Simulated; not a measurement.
**Run report: Na, single-point calculation**

System: Na (I4/mmm, 1 atom in the cell).
Method: DFT PBEsol, scalar-relativistic, plane waves, PAW, no spin polarisation.

The structure derives from an entry of the Crystallography Open Database. It belongs to a series of runs on one base structure; here: strain -0.015 along x and y, +0.015 along z, atoms carried along. Figures and captions count atoms from 1; the log counts them from 0 in places.

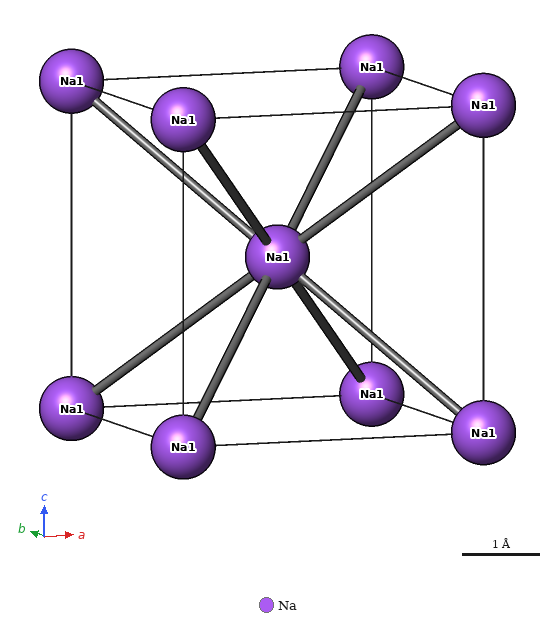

Figure 1. The input geometry (ball-and-stick view of the cell 2 times as large as that of the calculation, set on its symmetry axes, seen slightly off an axis; atoms are numbered from 1 in the order of the input). An atom can appear more than once, as a periodic image. Near neighbours in the periodic cell (some may lie outside the picture): Na has 8 Na at 3.65 Å.

The input
```yaml
crystal:
  lattice:
    - [-2.0857375, 2.0857375, 2.1492625]
    - [2.0857375, -2.0857375, 2.1492625]
    - [2.0857375, 2.0857375, -2.1492625]
  atoms:
    - { symbol: Na, position: [0.0, 0.0, 0.0] }
basis:
  ecutwfc: 420
kpoints:
  mp_grid: { grid: [16, 16, 16] }
hamiltonian:
  xc: pbesol
scf:
  occupations: { method: gaussian, width: 0.15 }
output:
  forces: true
  stress: true
  eigenvalues: true
```

Launch command:
```bash
dft run input.yaml --threads 1 --pin off --max-ram 2560MiB --backend cpu --events-out ev --progress --plain --runs-dir out
```

Output
```
Engine: dft, aarch64-unknown-linux-gnu
Pseudopotentials: kind: paw
Pseudopotential: Na, paw, valence charge 9, recommended cutoff 420 eV (normal), Na.paw
Functional definition: PBEsol
  exchange = pbesol_x
  correlation = pbesol_c
Crystal: 1 atoms, lattice volume = 37.400 Å³
Basis set: ecut = 420 eV, 715 PW (Γ), exchange–correlation on 50×50×50 points (8 copies of the dense FFT grid, shifted against one another)
Bands: 9, of which v1, the nominal top of the filled ones, is band 5 counted from 1 (4 counted from 0)
Symmetry: 16 space group operations
Space group: I4/mmm (ITA 139), of the structure as read, at distance tolerance 3.3e-5 Å
k-points: 349 of 4096
Non-local potential: Na, projectors of the file, l = 0: 3, l = 1: 2, l = 2: 1
PAW form: soft (Blöchl's): semilocal exchange-correlation on the pseudo side does not see the compensation charge
PAW frozen core: Na, regenerated for the run's functional, and the local potential with it (the file was generated under x = pbe(κ = 0.804, μ = 0.2195149727645171), c = pbe(β = 0.06672455060314922))
PAW one-centre angular grid: Na, 110 points (default); XC on 64 Gauss nodes
Initial density: superposition of atomic densities (neutral atoms: chi_scale 0, normalization atom), corrected by the library's trained network
Initial wavefunctions: pseudopotential atomic-orbital guess
Functional: x = pbesol(κ = 0.804, μ = 0.12345679012345678), c = pbesol(β = 0.046)
SCF iter   1: F=—  HF=-1475.871938 eV  |F-HF|=—  |Δ(HF+E_count)|=         —  Δρ=1.63e-3  dr2=4.46e-4  ethr=1.77e-3  ⟨swp⟩=4.9  Hψ=19587  notcnv=0
preconditioner: auto → Kerker (q_TF=auto, 2.152 Å⁻¹)  [metal: Δε(μ)=0.008 eV  Ē_g=7.819 eV  σ=0.150 eV  W_gap=0.03  n_scr=12 (ndim 8)  ℏωp=6.1 eV  f_vac=0.000  D(μ)=0.46/eV (n_scr^D=0)]
SCF iter   2: F=—  HF=-1475.871422 eV  |F-HF|=—  |Δ(HF+E_count)|=   5.16e-4  Δρ=5.58e-4  dr2=7.50e-5  ethr=4.96e-6  ⟨swp⟩=2.3  Hψ=7199  notcnv=0
SCF iter   3: F=—  HF=-1475.871414 eV  |F-HF|=—  |Δ(HF+E_count)|=   8.58e-6  Δρ=1.43e-4  dr2=1.01e-5  ethr=8.33e-7  ⟨swp⟩=2.0  Hψ=4123  notcnv=0
SCF iter   4: F=—  HF=-1475.871417 eV  |F-HF|=—  |Δ(HF+E_count)|=   3.64e-6  Δρ=1.22e-4  dr2=2.38e-6  ethr=1.12e-7  ⟨swp⟩=2.0  Hψ=4426  notcnv=0
SCF iter   5: F=—  HF=-1475.871415 eV  |F-HF|=—  |Δ(HF+E_count)|=   2.36e-6  Δρ=2.25e-5  dr2=1.02e-7  ethr=2.65e-8  ⟨swp⟩=2.0  Hψ=4426  notcnv=0  defer=1
SCF iter   6: F=-1475.871415 eV  HF=-1475.871415 eV  |F-HF|=1.31e-8  |Δ(HF+E_count)|=   3.60e-8  Δρ=9.28e-6  dr2=1.41e-8  ethr=1.11e-9  ⟨swp⟩=4.7  Hψ=11822  notcnv=0
SCF 1 converged in 6 iterations: F = -1475.871415 eV  dr2 = 1.41e-8
  greatest PAW one-centre occupation: 0.999 electrons in one spin orbital (limit 2), on the Na atom at site 0 (counted from 0), in its partial waves of l = 0
SCF converged after 6 iterations
Free energy (F): -1475.871415 eV
Harris-Foulkes:  -1475.871415 eV  (|F-HF|=1.31e-8)
Internal energy: -1475.866270 eV  (E = F + TS)
E sigma→0 (E₀):  -1475.868842 eV
Entropy (-TS):   -0.005145 eV (-5.145 meV/atom)
Fermi energy:    1.678061 eV
--- Per-component energies (eV) ---
  E_band       = -240.499599
  E_kinetic    = 120.136570
  E_local      = -1445.470908  (includes V_loc(G=0)·N_el)
  E_nonlocal   = 115.851572
  E_hartree    = 528.341525
  E_xc         = -37.618798
  E_vxc        = -48.622121  (∫ρ·V_xc dr)
  E_paw        = -253.454131  (= ΣΔE_a)
  E_vpaw       = -39.076119  (= ΣTr[D̂ρ^β])
  E_aug_tail   = -0.000025  (compensation charges beyond the density's cutoff)
  E_ewald      = -503.706769
  E_core_change = 0.054694  (= ΣΔE_core)
  E_smearing   = -0.005145  (= −TS)
  E_closure    = -0.000000  (closes the sum)
  Σ components = -1475.871415   (vs F -1475.871415, Δ=0.00e0)
--- Forces (eV/Å), atoms counted from 1 ---
  atom   1  Na     0.00000000     0.00000000     0.00000000
  max |Σ_I F_I| component: 3.08e-33 eV/Å
--- Stress (GPa, compression-positive) ---
       -0.215163       0.000000       0.000000
        0.000000      -0.215163       0.000000
       -0.000000      -0.000000      -0.245673
  P = ⅓ Tr σ = -0.2253 GPa (-2.253 kbar)
--- Band table (eV; the first three rows and the last of 349) ---
  k-point 0: bands = ["-51.0516", "-23.1188", "-23.1188", "-23.1187", "-1.5744", "13.1936", "13.1936", "13.6404", "14.1258"]
  k-point 1: bands = ["-51.0515", "-23.1202", "-23.1192", "-23.1188", "-1.5047", "12.6440", "12.6994", "12.8958", "13.5254"]
  k-point 2: bands = ["-51.0513", "-23.1240", "-23.1205", "-23.1189", "-1.2964", "10.9886", "11.9324", "12.3458", "12.7734"]
  k-point 348: bands = ["-51.0481", "-23.1454", "-23.1434", "-23.1434", "6.0348", "6.1991", "6.3041", "6.7082", "6.7082"]
```

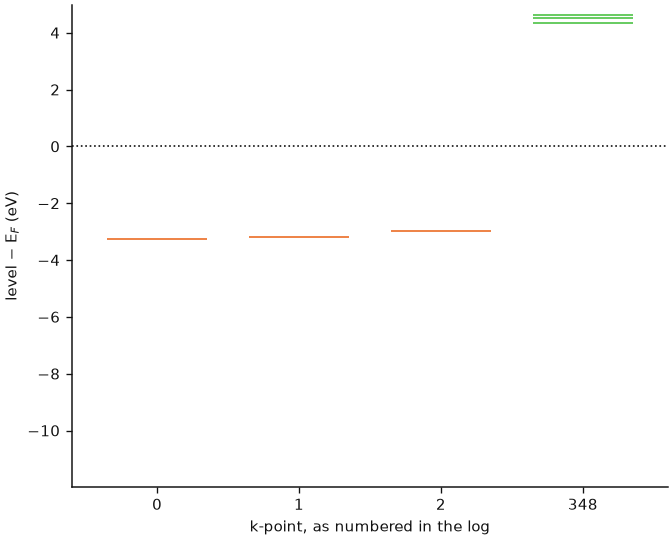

Figure 2. Kohn–Sham levels near the Fermi level (dotted) at the few k-points that the log prints; levels within 0.02 eV of each other stand side by side. The system is metallic on the full mesh.

Summary

```tsv
quantity	value
outcome	converged
space group (tolerance 0.01 Å)	I4/mmm (139)
electrons treated	9
free energy	−1475.8714 eV
Fermi energy	1.678 eV
gap on the k-point mesh	none (metallic)
pressure	−0.23 GPa
largest force (length of the vector)	under 0.001 eV/Å
hardware	1 thread of Arm Neoverse V2, 24 GiB of memory available, shared host
wall time	4 s
peak memory	0.36 GiB
```
